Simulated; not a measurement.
## Geometry relaxation of GeClF3

GeClF3, computed with RKS PBE0-D4/def2-TZVP.

Figures and captions count atoms from 1; the log counts them from 0 in places.

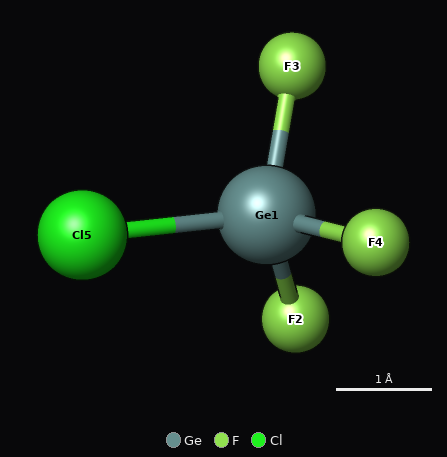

The structure as given in the input (ball-and-stick view, seen at a tilt; atoms are numbered from 1 in the order of the input). Sticks mark near contacts.

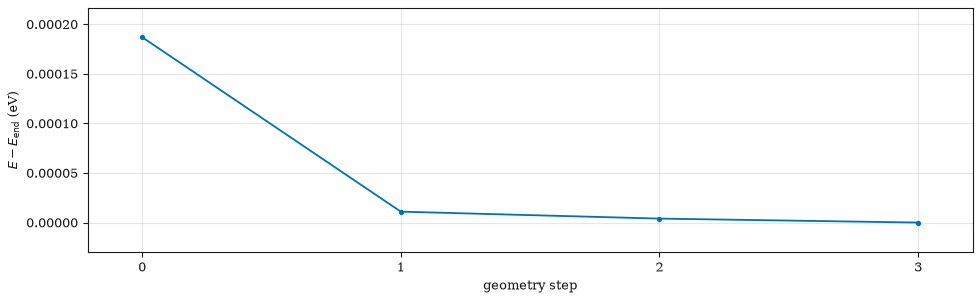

Progress of the relaxation, step by step (the first geometry is step 0 here and step 1 in the log). The largest moves after the best rigid fit, 0.004 Å, are those of Ge1, F4 and Cl5. Largest moves by element: Cl 0.004 Å, Ge 0.004 Å, F 0.004 Å. After 3 geometry steps the energy has fallen by next to nothing (0.0 eV). The largest force component goes from 0.039 to 0.00017 eV/Å. (Atoms are counted from 1 in the order of the input.)

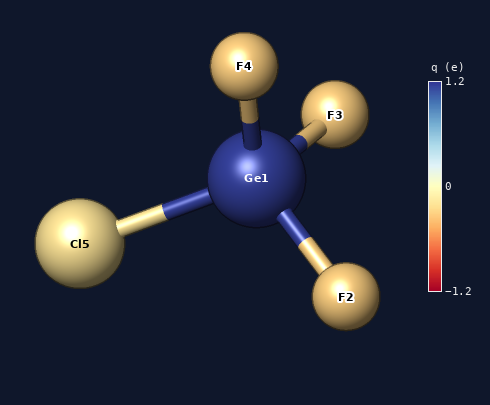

Mulliken charges, as the colour of each atom (ball-and-stick view, seen at a tilt; atoms are numbered from 1 in the order of the input; Mulliken charges depend strongly on the basis). By element: Ge +1.15, F −0.32 and Cl −0.21 e.

The input and output of the run follow.

Input:
```yaml
crystal:
  periodic: [false, false, false]
  atoms:
    - {symbol: Ge, position_ang: [-0.765259, 0.548748, -0.314864]}
    - {symbol: F, position_ang: [-0.962590, -1.072404, -0.780913]}
    - {symbol: F, position_ang: [-0.658898, 0.592631, 1.379544]}
    - {symbol: F, position_ang: [-2.176442, 1.383384, -0.759788]}
    - {symbol: Cl, position_ang: [0.917435, 1.400267, -1.207588]}
basis:
  gaussian: {orbitals: def2-TZVP}
hamiltonian: {xc: pbe0, dispersion: d4}
relax: {f_tol: 0.005, max_steps: 200}
```

Command:
```bash
dft run in.yaml --threads 8 --pin off --events-out ev --progress --plain --max-ram 19148MiB
```

Log:
```
Functional definition: PBE0
  name "PBE0"
  cite "Adamo & Barone, J. Chem. Phys. 110, 6158 (1999) doi:10.1063/1.478522"
  cite "Perdew, Burke & Ernzerhof, Phys. Rev. Lett. 77, 3865 (1996) doi:10.1103/PhysRevLett.77.3865"
  parent pbe
  parameter a = 0.25
  parameter kappa = 0.804
  parameter beta = 0.06672455060314922
  exchange = (1 - a)*pbe_x(kappa = kappa, mu = beta*pi^2/3) + a*exact_x
  correlation = pbe_c(beta = beta)
1137 factors; their error is unknown
mean field evaluation 1: about -77176.0984 eV, gradient 5.8e1 eV
mean field evaluation 2: about -77168.1744 eV, gradient 9.8e1 eV
mean field evaluation 4: about -77180.6203 eV, gradient 1.6e0 eV
mean field evaluation 8: about -77180.9615 eV, gradient 3.3e-2 eV
mean field -77180.96149456 eV, -2836.3480197905 hartree, gradient 4.3e-5 eV, S^2 0.000000; 0 other end points of the search recorded, 0 dependent functions left out
the calculation of the forces begins
reference -77180.96151342 eV, -2836.3480204834 hartree; 38, 38 occupied and 140, 140 virtual orbitals, 1137 factors
relax step   1: F+E_penalty+E_count = -77181.06244200 eV  Δ(F+E_penalty+E_count) = +0.000e0 eV  max|allowed force component| = 3.904e-2 eV/Å  Δτ_max = 0.0000 Å  (25 SCF iters, accepted)
these checks for a lower state are left out or cut short: starts, cluster_reference, orbital_swaps, neighbouring_geometries, increment
1137 factors; their error is unknown
mean field evaluation 16: about -77180.6266 eV, gradient 4.7e-1 eV
mean field -77180.96165451 eV, -2836.3480256684 hartree, gradient 8.0e-6 eV, S^2 0.000000; 0 other end points of the search recorded, 0 dependent functions left out
the calculation of the forces begins
reference -77180.96167336 eV, -2836.3480263613 hartree; 38, 38 occupied and 140, 140 virtual orbitals, 1137 factors
relax step   2: F+E_penalty+E_count = -77181.06261839 eV  Δ(F+E_penalty+E_count) = -1.764e-4 eV  max|allowed force component| = 1.494e-2 eV/Å  Δτ_max = 0.0053 Å  (31 SCF iters, accepted)
these checks for a lower state are left out or cut short: starts, cluster_reference, orbital_swaps, neighbouring_geometries, increment
1137 factors; their error is unknown
mean field -77180.96166053 eV, -2836.3480258896 hartree, gradient 3.5e-5 eV, S^2 0.000000; 0 other end points of the search recorded, 0 dependent functions left out
the calculation of the forces begins
reference -77180.96167938 eV, -2836.3480265825 hartree; 38, 38 occupied and 140, 140 virtual orbitals, 1137 factors
relax step   3: F+E_penalty+E_count = -77181.06262459 eV  Δ(F+E_penalty+E_count) = -6.194e-6 eV  max|allowed force component| = 9.558e-3 eV/Å  Δτ_max = 0.0006 Å  (19 SCF iters, accepted)
these checks for a lower state are left out or cut short: starts, cluster_reference, orbital_swaps, neighbouring_geometries, increment
1137 factors; their error is unknown
mean field -77180.96166444 eV, -2836.3480260334 hartree, gradient 6.1e-5 eV, S^2 0.000000; 0 other end points of the search recorded, 0 dependent functions left out
the calculation of the forces begins
reference -77180.96168330 eV, -2836.3480267264 hartree; 38, 38 occupied and 140, 140 virtual orbitals, 1137 factors
relax step   4: F+E_penalty+E_count = -77181.06262928 eV  Δ(F+E_penalty+E_count) = -4.687e-6 eV  max|allowed force component| = 1.736e-4 eV/Å  Δτ_max = 0.0008 Å  (19 SCF iters, accepted)
1137 factors; their error is unknown
mean field evaluation 32: about -77180.9617 eV, gradient 6.1e-5 eV
mean field -77180.96166444 eV, -2836.3480260334 hartree, gradient 6.1e-5 eV, S^2 0.000000; 1 other end points of the search recorded, 0 dependent functions left out
the calculation of the forces begins
reference -77180.96168330 eV, -2836.3480267264 hartree; 38, 38 occupied and 140, 140 virtual orbitals, 1137 factors
Total energy: -77181.06264813 eV, -2836.3517371156 hartree
Atom 0 at    -0.768339     0.550876    -0.316070 Å, force     0.000139    -0.000023    -0.000001 eV/Å
Atom 1 at    -0.959579    -1.071451    -0.780688 Å, force     0.000005    -0.000095     0.000103 eV/Å
Atom 2 at    -0.656175     0.592260     1.378069 Å, force    -0.000003    -0.000124     0.000063 eV/Å
Atom 3 at    -2.180232     1.384015    -0.759719 Å, force    -0.000054     0.000174    -0.000125 eV/Å
Atom 4 at     0.918572     1.396926    -1.205202 Å, force    -0.000087     0.000068    -0.000041 eV/Å
Dipole moment:     0.207416     0.104033    -0.109328 e Å
```

Trajectory as extended XYZ (Å, eV, eV/Å), 4 frames, from step=1 to step=4:
```
5
Properties=species:S:1:pos:R:3:forces:R:3 step=1 energy=-77181.06244
Ge   -0.7653    0.5487   -0.3149   -0.0390   0.0285  -0.0168
F    -0.9626   -1.0724   -0.7809    0.0177  -0.0009   0.0058
F    -0.6589    0.5926    1.3795    0.0163  -0.0081  -0.0033
F    -2.1764    1.3834   -0.7598    0.0041  -0.0031   0.0019
Cl    0.9174    1.4003   -1.2076    0.0009  -0.0164   0.0124
5
Properties=species:S:1:pos:R:3:forces:R:3 step=2 energy=-77181.06262
Ge   -0.7681    0.5509   -0.3161   -0.0149   0.0066  -0.0032
F    -0.9596   -1.0710   -0.7817    0.0009  -0.0031   0.0023
F    -0.6561    0.5934    1.3779    0.0009  -0.0032   0.0024
F    -2.1812    1.3832   -0.7590    0.0119  -0.0031   0.0008
Cl    0.9192    1.3962   -1.2047    0.0013   0.0029  -0.0024
5
Properties=species:S:1:pos:R:3:forces:R:3 step=3 energy=-77181.06263
Ge   -0.7681    0.5508   -0.3160   -0.0096   0.0055  -0.0030
F    -0.9597   -1.0712   -0.7814    0.0010  -0.0020   0.0021
F    -0.6562    0.5930    1.3781    0.0008  -0.0026   0.0013
F    -2.1807    1.3835   -0.7593    0.0072  -0.0021   0.0006
Cl    0.9189    1.3966   -1.2050    0.0006   0.0012  -0.0010
5
Properties=species:S:1:pos:R:3:forces:R:3 step=4 energy=-77181.06263
Ge   -0.7683    0.5509   -0.3161    0.0001   0.0000   0.0000
F    -0.9596   -1.0715   -0.7807    0.0000  -0.0001   0.0001
F    -0.6562    0.5923    1.3781    0.0000  -0.0001   0.0001
F    -2.1802    1.3840   -0.7597   -0.0001   0.0002  -0.0001
Cl    0.9186    1.3969   -1.2052   -0.0001   0.0001   0.0000
```

Key numbers:

| quantity | value |
| --- | --- |
| outcome | converged |
| total energy | −77181.0626 eV |
| mean-field energy | −77180.9617 eV |
| dispersion energy | −0.1010 eV |
| SCF solution under orbital rotations | stable |
| largest force (length of the vector) at the end | under 0.001 eV/Å |
| dipole moment | 1.23 D |
| hardware | 8 threads of Intel Xeon, 31 GiB of memory available, shared host |
| wall time | 3.4 s (CPU time 22 s) |
| peak memory | 0.5 GiB |
